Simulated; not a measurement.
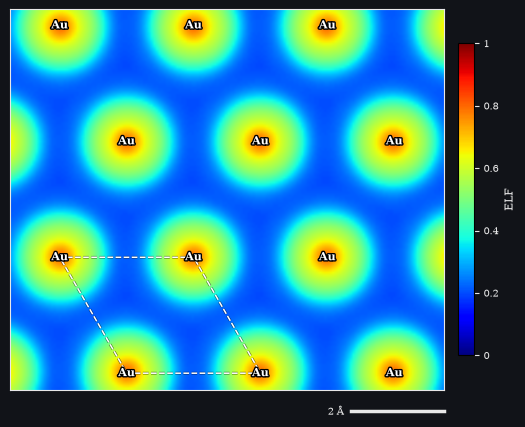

*Au. Electron localisation function on the (010) plane of the conventional cell.*

Space group P2₁/m; not relaxed (largest force 1.1 eV/Å); computed pressure about 8 GPa in this cell.

The calculation used an electronic-structure code, DFT PBEsol, scalar-relativistic, plane waves, PAW.

In a PAW calculation such maps are meaningful between the atoms, not at the nuclei.

**What do the fields say about this system?**

The plane passes through Au nuclei. Au–Au (2.87 Å): the ELF is about 0.20 at the midpoint: no shared electron pair shows on this line. The features right at Au lie inside the PAW spheres, where the map follows smoothed inner orbitals and isn't to be read closely.

Cost: the PBEsol single point behind this (2 atoms in its input) needed 36 s on one thread of Arm Neoverse V2, with a peak memory of 0.75 GiB. The host was shared with other jobs. The program was a development build.
